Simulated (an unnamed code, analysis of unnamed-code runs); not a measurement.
# H centre (neutral interstitial F) in BaF2: hyperfine coupling, PBE0

Subject: H centre (neutral interstitial F) in BaF2. Wanted: its hyperfine coupling, in one set-up (PBE0, 24-site cell, PBE lattice, 420 eV, k: the zone centre alone, relaxed with the hybrid). The model is a cell of 24 host atoms with 1 F put in. The isotropic coupling follows from the spin density at the nucleus, the nuclear g-factor and the total spin. Exact exchange opens the gap, stiffens bonds and lessens the self-interaction error, at many times the cost.

Measured beforehand: 19F on the interstitial side, contact part, printed as 265 G: 742.7 MHz, by EPR (spin resonance) (quoted in “Geometry and charge distribution of H centres in the fluorite structure”, 1981, S Parker, K S Song, C R A Catlow and A M Stoneham, quoting earlier work (1974)). 19F on the lattice side, contact part, printed as 246 G: 689.4 MHz, by EPR (spin resonance) (quoted in “Geometry and charge distribution of H centres in the fluorite structure”, 1981, S Parker, K S Song, C R A Catlow and A M Stoneham, quoting earlier work (1974)). The calculation is set beside it at the end.

Calculated with the unnamed code; plane-wave PAW DFT, PBE0; relaxation of all atoms of a defect supercell.

**1. Set-up**

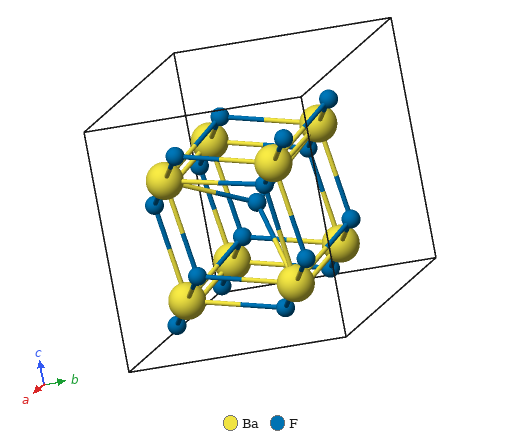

The cell as given, slightly off an axis (barium yellow, fluorine blue).

The cell holds 25 atoms: 8 Ba and 17 F. Its edges and angles: a = 8.833 Å, b = 8.833 Å, c = 8.833 Å, α = 60.0°, β = 60.0°, γ = 60.0°. It derives from BaF2 (space group Fm-3m). Nearest the centre at fractional (0.338, 0.338, 0.338): F25 at 0.81 Å, F3 at 1.16 Å, Ba10 at 2.55 Å, Ba16 at 2.55 Å, Ba19 at 2.55 Å, F5 at 2.74 Å, F8 at 2.74 Å, F14 at 2.74 Å.

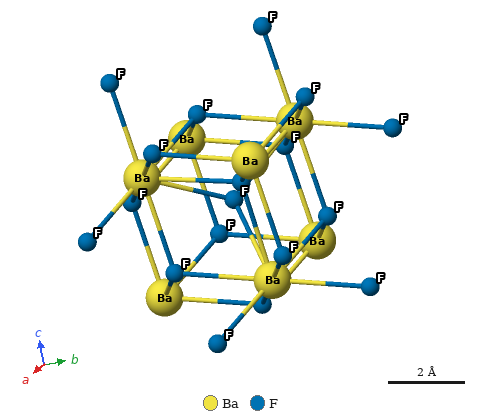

The atoms within 5 Å of the centre.

The host's primitive cell comes from a first run (plane-wave PAW DFT, PBE; relaxation of the host's cell and atoms): vectors of 4.417, 4.417 and 4.417 Å. That is 20.31 Å³ an atom, 2.2 % over the diffraction cell's volume. The supercell is built on it.

**2. Relaxation, charge 0**

Every later number rests on the structure around the defect, so the atoms are relaxed at the host's lattice first.

relax/input.yaml reads:

```yaml
relax:
  f_tol: 0.02
  max_steps: 80
  escape_saddle: false
crystal:
  lattice:
    - [0.0, 6.24599127, 6.24599127]
    - [6.24599127, 0.0, 6.24599127]
    - [6.24599127, 6.24599127, 0.0]
  atoms:
    - { symbol: Ba, position: [0.0, 0.0, 0.0] }
    - { symbol: F, position: [0.125, 0.125, 0.125] }
    - { symbol: F, position: [0.391178377, 0.391178377, 0.391178377] }
    - { symbol: Ba, position: [0.0, 0.0, 0.5] }
    - { symbol: F, position: [0.125, 0.125, 0.625] }
    - { symbol: F, position: [0.375, 0.375, 0.875] }
    - { symbol: Ba, position: [0.0, 0.5, 0.0] }
    - { symbol: F, position: [0.125, 0.625, 0.125] }
    - { symbol: F, position: [0.375, 0.875, 0.375] }
    - { symbol: Ba, position: [0.0, 0.5, 0.5] }
    - { symbol: F, position: [0.125, 0.625, 0.625] }
    - { symbol: F, position: [0.375, 0.875, 0.875] }
    - { symbol: Ba, position: [0.5, 0.0, 0.0] }
    - { symbol: F, position: [0.625, 0.125, 0.125] }
    - { symbol: F, position: [0.875, 0.375, 0.375] }
    - { symbol: Ba, position: [0.5, 0.0, 0.5] }
    - { symbol: F, position: [0.625, 0.125, 0.625] }
    - { symbol: F, position: [0.875, 0.375, 0.875] }
    - { symbol: Ba, position: [0.5, 0.5, 0.0] }
    - { symbol: F, position: [0.625, 0.625, 0.125] }
    - { symbol: F, position: [0.875, 0.875, 0.375] }
    - { symbol: Ba, position: [0.5, 0.5, 0.5] }
    - { symbol: F, position: [0.625, 0.625, 0.625] }
    - { symbol: F, position: [0.875, 0.875, 0.875] }
    - { symbol: F, position: [0.300504, 0.300504, 0.300504] }
basis:
  ecutwfc: 420
  xc_grid: 2
hamiltonian:
  xc: pbe0
kpoints:
  mp_grid: { grid: [1, 1, 1] }
magnetization:
  spin_polarized: true
  initial_magnetization: 1
  spin_locking: { lock_magnetization: hard }
scf:
  occupations: { method: fermi_dirac, width: 0.01 }
  max_iter: 120
output:
  forces: true
checkpoint:
  write: "../relax.run"
  compress: false
  write_wavefunctions: true
  write_every: 100000
```

Command:

```sh
dft run input.yaml --threads 2 --pin off --max-ram 3768MiB --backend cpu --events-out ev --progress --plain --runs-dir out
```

Numbers of over 12 decimals in the logs are rounded to 6 here.

What it wrote:

```text
[... repeated set-up lines and file paths are left out, and long positions are rounded to six places ...]
Engine: dft, aarch64-unknown-linux-gnu
Pseudopotentials: kind: paw
Pseudopotential: Ba, paw, valence charge 10, recommended cutoff 420 eV (normal), Ba.paw
Pseudopotential: F, paw, valence charge 7, recommended cutoff 420 eV (normal), F.paw
Functional definition: PBE0
  parameter a = 0.25
  parameter kappa = 0.804
  parameter beta = 0.066725
  exchange = (1 - a)*pbe_x(kappa = kappa, mu = beta*pi^2/3) + a*exact_x
  correlation = pbe_c(beta = beta)
Crystal: 25 atoms, lattice volume = 487.342 Å³
Basis set: ecut = 420 eV, 9505 PW (Γ), exchange–correlation on 120×120×120 points (8 copies of the dense FFT grid, shifted against one another)
Bands: 125, of which v1, the nominal top of the filled ones, is band 100 counted from 1 (99 counted from 0)
Symmetry: 6 space group operations
Space group: R3m (ITA 160), of the structure as read, at distance tolerance 7.9e-5 Å
Magnetic group: BNS 160.65 (UNI 1295), of the structure as read, at distance tolerance 7.9e-5 Å
k-points: 1
Non-local potential: Ba, projectors of the file, l = 0: 3, l = 1: 2, l = 2: 2, l = 3: 2
Non-local potential: F, projectors of the file, l = 0: 2, l = 1: 2, l = 2: 1
PAW form: soft (Blöchl's): semilocal exchange-correlation on the pseudo side does not see the compensation charge
PAW frozen core: Ba, regenerated for the run's functional, and the local potential with it (the file was generated under x = pbe(κ = 0.804, μ = 0.219515), c = pbe(β = 0.066725))
PAW frozen core: F, regenerated for the run's functional, and the local potential with it (the file was generated under x = pbe(κ = 0.804, μ = 0.219515), c = pbe(β = 0.066725))
PAW one-centre angular grid: Ba, 194 points (default); XC on 64 Gauss nodes
PAW one-centre angular grid: F, 110 points (default); XC on 64 Gauss nodes
Initial density: superposition of atomic densities (chi_scale 0.1, normalization cell, long waves kept (reshape's long-wave potential 0.13 eV rms))
Starting moments: Σ|m| = 1 μB on 25 of 25 sites
Initial wavefunctions: pseudopotential atomic-orbital guess
Functional: x = pbe(κ = 0.804, μ = 0.219515), c = pbe(β = 0.066725), warm-up for x = 0.75 pbe(κ = 0.804, μ = 0.219515) + 0.25 exact, c = pbe(β = 0.066725)
iter 1 solved again at ethr=4.43e-2 eV; its pass at ethr=1.00e-1 eV (dr2=8.82e1 eV) is discarded
SCF iter   1: F=—  HF=-61407.958755 eV  |F-HF|=—  |Δ(HF+E_count)|=         —  Δρ=7.48e-2 (↑6.67e-2 ↓7.48e-2)  dr2=8.97e1  dr2_m=8.51e-1  M=1.000 μB ∫|m|=1.084 μB  β_m=0.30  ethr=4.43e-2  ⟨swp⟩=5.5  Hψ=1484  notcnv=0
preconditioner: auto → none  [insulator: Δε(μ)=1.019 eV  Ē_g=10.693 eV  σ=0.010 eV  W_gap=1.00  n_scr=112 (ndim 8)  ℏωp=20.7 eV  f_vac=0.000  D(μ)=0.00/eV (n_scr^D=0)]
iter 2 solved again at ethr=4.43e-3 eV; its pass at ethr=4.43e-2 eV (dr2=8.81e0 eV) is discarded
SCF iter   2: F=—  HF=-61384.799304 eV  |F-HF|=—  |Δ(HF+E_count)|=    2.32e1  Δρ=2.20e-2 (↑1.94e-2 ↓2.20e-2)  dr2=8.54e0  dr2_m=2.82e-1  M=1.000 μB ∫|m|=1.053 μB  β_m=0.30  ethr=4.43e-3  ⟨swp⟩=8.5  Hψ=1282  notcnv=0  defer=2
SCF iter   3: F=—  HF=-61383.971655 eV  |F-HF|=—  |Δ(HF+E_count)|=   8.28e-1  Δρ=2.31e-2 (↑9.82e-3 ↓2.31e-2)  dr2=3.93e0  dr2_m=6.24e-1  M=1.000 μB ∫|m|=1.089 μB  β_m=0.33  ethr=4.29e-3  ⟨swp⟩=4.5  Hψ=594  notcnv=0  defer=2
SCF iter   4: F=—  HF=-61383.480289 eV  |F-HF|=—  |Δ(HF+E_count)|=   4.91e-1  Δρ=1.07e-2 (↑7.69e-3 ↓1.07e-2)  dr2=9.05e-1  dr2_m=1.85e-1  M=1.000 μB ∫|m|=1.074 μB  β_m=0.38  ethr=1.97e-3  ⟨swp⟩=6.5  Hψ=600  notcnv=0
SCF iter   5: F=—  HF=-61383.766562 eV  |F-HF|=—  |Δ(HF+E_count)|=   2.86e-1  Δρ=8.59e-3 (↑5.64e-3 ↓8.59e-3)  dr2=7.96e-1  dr2_m=3.36e-2  M=1.000 μB ∫|m|=1.072 μB  β_m=0.32  ethr=4.55e-4  ⟨swp⟩=7.0  Hψ=768  notcnv=0  defer=2
SCF iter   6: F=—  HF=-61383.685631 eV  |F-HF|=—  |Δ(HF+E_count)|=   8.09e-2  Δρ=2.73e-3 (↑2.56e-3 ↓2.73e-3)  dr2=4.11e-2  dr2_m=1.67e-2  M=1.000 μB ∫|m|=1.077 μB  β_m=0.48  ethr=4.00e-4  ⟨swp⟩=3.0  Hψ=547  notcnv=0
SCF iter   7: F=—  HF=-61383.721760 eV  |F-HF|=—  |Δ(HF+E_count)|=   3.61e-2  Δρ=2.09e-3 (↑1.21e-3 ↓2.09e-3)  dr2=3.65e-2  dr2_m=4.21e-3  M=1.000 μB ∫|m|=1.083 μB  β_m=0.41  ethr=2.07e-5  ⟨swp⟩=8.0  Hψ=892  notcnv=0  defer=2
SCF iter   8: F=—  HF=-61383.716401 eV  |F-HF|=—  |Δ(HF+E_count)|=   5.36e-3  Δρ=1.37e-3 (↑3.85e-4 ↓1.37e-3)  dr2=1.10e-2  dr2_m=2.29e-3  M=1.000 μB ∫|m|=1.084 μB  β_m=0.44  ethr=1.83e-5  ⟨swp⟩=5.0  Hψ=562  notcnv=0  defer=2
SCF iter   9: F=—  HF=-61383.714887 eV  |F-HF|=—  |Δ(HF+E_count)|=   1.51e-3  Δρ=5.11e-4 (↑1.64e-4 ↓5.11e-4)  dr2=8.60e-4  dr2_m=4.49e-4  M=1.000 μB ∫|m|=1.084 μB  β_m=0.69  ethr=5.51e-6  ⟨swp⟩=6.0  Hψ=653  notcnv=0  defer=2
SCF iter  10: F=—  HF=-61383.714473 eV  |F-HF|=—  |Δ(HF+E_count)|=   4.13e-4  Δρ=1.87e-4 (↑1.08e-4 ↓1.87e-4)  dr2=2.39e-4  dr2_m=4.23e-5  M=1.000 μB ∫|m|=1.085 μB  β_m=0.66  ethr=4.32e-7  ⟨swp⟩=5.5  Hψ=654  notcnv=0  defer=2
SCF iter  11: F=—  HF=-61383.714472 eV  |F-HF|=—  |Δ(HF+E_count)|=   1.61e-6  Δρ=1.19e-4 (↑1.03e-4 ↓1.19e-4)  dr2=1.55e-4  dr2_m=3.29e-6  M=1.000 μB ∫|m|=1.085 μB  β_m=0.51  ethr=1.20e-7  ⟨swp⟩=5.0  Hψ=660  notcnv=0  defer=2
SCF iter  12: F=—  HF=-61383.714437 eV  |F-HF|=—  |Δ(HF+E_count)|=   3.52e-5  Δρ=7.31e-5 (↑1.59e-5 ↓7.31e-5)  dr2=2.22e-5  dr2_m=6.57e-6  M=1.000 μB ∫|m|=1.085 μB  β_m=0.44  ethr=7.80e-8  ⟨swp⟩=4.5  Hψ=563  notcnv=0  defer=2
SCF iter  13: F=—  HF=-61383.714435 eV  |F-HF|=—  |Δ(HF+E_count)|=   1.65e-6  Δρ=9.84e-6 (↑7.41e-6 ↓9.84e-6)  dr2=5.08e-7  dr2_m=1.49e-7  M=1.000 μB ∫|m|=1.085 μB  β_m=0.57  ethr=1.12e-8  ⟨swp⟩=4.5  Hψ=502  notcnv=0  defer=2
SCF iter  14: F=—  HF=-61383.714436 eV  |F-HF|=—  |Δ(HF+E_count)|=   6.40e-7  Δρ=6.97e-6 (↑5.72e-6 ↓6.97e-6)  dr2=5.13e-7  dr2_m=3.42e-8  M=1.000 μB ∫|m|=1.085 μB  β_m=0.50  ethr=2.55e-10  ⟨swp⟩=6.0  Hψ=920  notcnv=0  defer=2
SCF iter  15: F=-61383.714435 eV  HF=-61383.714435 eV  |F-HF|=2.13e-8  |Δ(HF+E_count)|=   1.12e-7  Δρ=3.04e-6 (↑1.92e-6 ↓3.04e-6)  dr2=3.69e-8  dr2_m=1.61e-8  M=1.000 μB ∫|m|=1.085 μB  ethr=2.55e-10  ⟨swp⟩=5.0  Hψ=560  notcnv=0  defer=2
SCF 1 converged in 15 iterations: F = -61383.714435 eV  dr2 = 3.69e-8
  greatest PAW one-centre occupation: 0.955 electrons in one spin orbital (limit 2), on the Ba atom at site 21 (counted from 0), in its partial waves of l = 0
Initial density: handed on by an earlier stage of this run
Starting moments: Σ|m| = 1 μB on 25 of 25 sites; this step starts from the density that it was given
Initial wavefunctions: those handed on with the density
Functional: x = 0.75 pbe(κ = 0.804, μ = 0.219515) + 0.25 exact, c = pbe(β = 0.066725)
[...]
SCF iter   5: F=—  HF=-61413.685051 eV  |F-HF|=—  |Δ(HF+E_count)|=   3.08e-7  Δρ=5.17e-6 (↑5.17e-6 ↓3.32e-6)  dr2=1.84e-7  dr2_m=1.96e-8  M=1.000 μB ∫|m|=1.122 μB  β_m=0.61  ethr=1.16e-9  ⟨swp⟩=4.5  Hψ=493  notcnv=0  defer=1
SCF iter   6: F=—  HF=-61413.685051 eV  |F-HF|=—  |Δ(HF+E_count)|=   4.58e-8  Δρ=4.54e-6 (↑1.86e-6 ↓4.54e-6)  dr2=9.85e-8  dr2_m=2.30e-8  M=1.000 μB ∫|m|=1.122 μB  β_m=0.80  ethr=8.80e-11  ⟨swp⟩=4.5  Hψ=676  notcnv=0
SCF iter   7: F=—  HF=-61413.685051 eV  |F-HF|=—  |Δ(HF+E_count)|=   2.95e-9  Δρ=1.56e-6 (↑1.29e-6 ↓1.56e-6)  dr2=1.93e-8  dr2_m=2.34e-9  M=1.000 μB ∫|m|=1.122 μB  β_m=0.68  ethr=4.05e-11  ⟨swp⟩=4.0  Hψ=520  notcnv=0
SCF iter   8: F=-61413.685051 eV  HF=-61413.685051 eV  |F-HF|=1.24e-9  |Δ(HF+E_count)|=   2.15e-9  Δρ=3.89e-7 (↑3.79e-7 ↓3.89e-7)  dr2=1.94e-9  dr2_m=2.41e-10  M=1.000 μB ∫|m|=1.122 μB  ethr=8.16e-12  ⟨swp⟩=4.0  Hψ=564  notcnv=0
SCF 20 converged in 8 iterations: F = -61413.685051 eV  dr2 = 1.94e-9
  Residual-converged pass: ⟨swp⟩=3.0  Hψ=648  notcnv=0  max |occ|·‖R‖ = 7.4e-7 eV (tolerance 8.7e-7 eV)  dr2=1.99e-9  dr2_m=2.41e-10  dr2_onsite=8.20e-11  max |Δocc| = 0.0e0
hybrid outer 2: dexx = +2.643e-5 eV, tail = 2.49e-7 eV, Δε = 5.29e-3 eV (about 1.01e-4 eV left of the loop's levels), ΔF = 2.05e-1 eV/Å (tail 1.97e-2)
SCF iter   1: F=—  HF=-61413.685053 eV  |F-HF|=—  |Δ(HF+E_count)|=         —  Δρ=1.99e-6 (↑1.86e-6 ↓1.99e-6)  dr2=2.86e-8  dr2_m=1.90e-9  M=1.000 μB ∫|m|=1.122 μB  β_m=0.30  ethr=6.26e-10  ⟨swp⟩=12.0  Hψ=799  notcnv=0
SCF iter   2: F=—  HF=-61413.685053 eV  |F-HF|=—  |Δ(HF+E_count)|=   3.43e-9  Δρ=1.40e-6 (↑1.32e-6 ↓1.40e-6)  dr2=1.19e-8  dr2_m=1.17e-9  M=1.000 μB ∫|m|=1.122 μB  β_m=0.51  ethr=1.37e-11  ⟨swp⟩=3.0  Hψ=455  notcnv=0
SCF iter   3: F=-61413.685053 eV  HF=-61413.685053 eV  |F-HF|=1.09e-9  |Δ(HF+E_count)|=   4.22e-9  Δρ=3.22e-7 (↑1.87e-7 ↓3.22e-7)  dr2=1.48e-9  dr2_m=4.46e-11  M=1.000 μB ∫|m|=1.122 μB  ethr=5.98e-12  ⟨swp⟩=4.0  Hψ=505  notcnv=0
SCF 21 converged in 3 iterations: F = -61413.685053 eV  dr2 = 1.48e-9
  Residual-converged pass: ⟨swp⟩=3.0  Hψ=641  notcnv=0  max |occ|·‖R‖ = 5.2e-7 eV (tolerance 8.7e-7 eV)  dr2=1.56e-9  dr2_m=4.42e-11  dr2_onsite=3.45e-11  max |Δocc| = 0.0e0
hybrid outer 3: dexx = +5.590e-9 eV, tail = 3.17e-9 eV, Δε = 6.78e-5 eV (about 1.00e-5 eV left of the loop's levels), ΔF = 5.70e-3 eV/Å (tail 2.25e-3)
this state was not tested for a lower state beside it, because the functional holds exact exchange (a hybrid, or Hartree-Fock), whose exchange loop this test does not read (fock_operator); [...]
relax step   7: F+E_penalty+E_count = -61413.68505315 eV  Δ(F+E_penalty+E_count) = -9.802e-3 eV  max|allowed force component| = 1.740e-2 eV/Å  Δτ_max = 0.0546 Å  (18 SCF iters, accepted)
hybrid SCF converged: 3 outer / 18 inner (+0 warm-up), last move |dexx| = 5.59e-9 eV, tail = 3.17e-9 eV
Magnetization: 1.0000 μB (100.0000 up, 99.0000 down)
Absolute magnetization: 1.1248 μB (∫|ρ↑−ρ↓|, with the PAW one-centre terms)
Spin contamination: 0.0061 ħ² per cell (⟨S²⟩ above its minimum at these occupations)
Per-site moments (μB) at R_I (Å): [(-1.718470847416196e-5, 1.066302), (0.0016135, 1.104356), (0.370764, 0.801514), [... 22 left out ...]
Free energy (F): -61413.685053 eV
Harris-Foulkes:  -61413.685053 eV  (|F-HF|=1.09e-9)
Internal energy: -61413.685053 eV  (E = F + TS)
E sigma→0 (E₀):  -61413.685053 eV
Fermi energy:    3.194371 (↑ 5.923029, ↓ 3.193848) eV
--- Per-component energies (eV) ---
  E_band       = -1316.948571
  E_kinetic    = 4901.726489
  E_local      = -13097.467309  (includes V_loc(G=0)·N_el)
  E_nonlocal   = 1677.500831
  E_hartree    = 4974.293993
  E_xc         = -2098.668505
  E_vxc        = -2199.230299  (∫ρ·V_xc dr)
  E_exx        = -688.680977  (= α·E_x^exact, valence–valence)
  E_paw        = -45178.482483  (= ΣΔE_a)
  E_vpaw       = -1170.739713  (= ΣTr[D̂ρ^β])
  E_aug_tail   = 0.034892  (compensation charges beyond the density's cutoff)
  E_ewald      = -11902.234460
  E_core_change = -1.707524  (= ΣΔE_core)
  E_smearing   = -0.000000  (= −TS)
  E_closure    = -0.000001  (closes the sum)
  Σ components = -61413.685053   (vs F -61413.685053, Δ=0.00e0)
--- Forces (eV/Å), atoms counted from 1 ---
  atom   1  Ba    -0.00009109    -0.00009109    -0.00009109
  atom   2  F      0.00320707     0.00320707     0.00320707
  atom   3  F     -0.01740620    -0.01740620    -0.01740620
  atom   4  Ba     0.00055037     0.00055037    -0.00392679
  atom   5  F      0.00064975     0.00064975     0.00469543
  atom   6  F     -0.00117196    -0.00117196     0.00120293
  atom   7  Ba     0.00055037    -0.00392679     0.00055037
  atom   8  F      0.00064975     0.00469543     0.00064975
  atom   9  F     -0.00117196     0.00120293    -0.00117196
  atom  10  Ba    -0.00168897    -0.00270396    -0.00270396
  atom  11  F      0.00069459     0.00032507     0.00032507
  atom  12  F      0.00333767    -0.00417097    -0.00417097
  atom  13  Ba    -0.00392679     0.00055037     0.00055037
  atom  14  F      0.00469543     0.00064975     0.00064975
  atom  15  F      0.00120293    -0.00117196    -0.00117196
  atom  16  Ba    -0.00270396    -0.00168897    -0.00270396
  atom  17  F      0.00032507     0.00069459     0.00032507
  atom  18  F     -0.00417097     0.00333767    -0.00417097
  atom  19  Ba    -0.00270396    -0.00270396    -0.00168897
  atom  20  F      0.00032507     0.00032507     0.00069459
  atom  21  F     -0.00417097    -0.00417097     0.00333767
  atom  22  Ba     0.01225466     0.01225466     0.01225466
  atom  23  F      0.00676657     0.00676657     0.00676657
  atom  24  F      0.00330559     0.00330559     0.00330559
  atom  25  F      0.00056170     0.00056170     0.00056170
  max |Σ_I F_I| component: 1.30e-4 eV/Å
--- Band table (eV) ---
  k-point 0 ↑: bands = ["-23.1471", "-22.7298", "-22.6342", "-22.6342", [... 105 left out ...] "13.0857", "13.1222", "13.1298", "13.1298"]
  k-point 0 ↓: bands = ["-22.9352", "-22.6608", "-22.6355", "-22.6355", [... 105 left out ...] "13.0897", "13.1234", "13.1302", "13.1302"]
  guard bands above this table: 12 of the run's 125 bands. The solve was not asked for them (output.publish_guard_bands: true or output.eigenvalues: true publishes all)
--- Relaxed structure (7 steps of the walk, 5 accepted, 0 SCFs on fresh bases) ---
  F+E_penalty+E_count = -61413.68505315 eV   max|allowed force component| = 1.740e-2 eV/Å
  atoms:
    - { symbol: Ba, position: [0.003464, 0.003464, 0.003464] }
    - { symbol: F, position: [0.127199, 0.127199, 0.127199] }
    - { symbol: F, position: [0.374930, 0.374930, 0.374930] }
    - { symbol: Ba, position: [0.002206, 0.002206, 0.503093] }
    - { symbol: F, position: [0.118942, 0.118942, 0.645148] }
    - { symbol: F, position: [0.378229, 0.378229, 0.871449] }
    - { symbol: Ba, position: [0.002206, 0.503093, 0.002206] }
    - { symbol: F, position: [0.118942, 0.645148, 0.118942] }
    - { symbol: F, position: [0.378229, 0.871449, 0.378229] }
    - { symbol: Ba, position: [-0.006568, 0.502894, 0.502894] }
    - { symbol: F, position: [0.131739, 0.621808, 0.621808] }
    - { symbol: F, position: [0.386563, 0.873202, 0.873202] }
    - { symbol: Ba, position: [0.503093, 0.002206, 0.002206] }
    - { symbol: F, position: [0.645148, 0.118942, 0.118942] }
    - { symbol: F, position: [0.871449, 0.378229, 0.378229] }
    - { symbol: Ba, position: [0.502894, -0.006568, 0.502894] }
    - { symbol: F, position: [0.621808, 0.131739, 0.621808] }
    - { symbol: F, position: [0.873202, 0.386563, 0.873202] }
    - { symbol: Ba, position: [0.502894, 0.502894, -0.006568] }
    - { symbol: F, position: [0.621808, 0.621808, 0.131739] }
    - { symbol: F, position: [0.873202, 0.873202, 0.386563] }
    - { symbol: Ba, position: [0.502521, 0.502521, 0.502521] }
    - { symbol: F, position: [0.624224, 0.624224, 0.624224] }
    - { symbol: F, position: [0.873234, 0.873234, 0.873234] }
    - { symbol: F, position: [0.285126, 0.285126, 0.285126] }
```

The job ended after 16 min (2 threads of Arm Neoverse N1, shared host; peak memory 1.1 GiB).

(Part 1 of 2 ends here.)

[Logs are printed without paths, hosts, clocks, repeated set-up lines and the standing remarks that a program may print on its own settings, such as how far it seeks lower states.]

[Hosts, paths, dates, database ids (printed as entryN), source tags and the programs' standing remarks are cut or masked in the printed files.]

[For some hosts the program warned that the k-mesh of the response run may be too coarse for force constants and the static dielectric constant; such warnings are not shown here.]
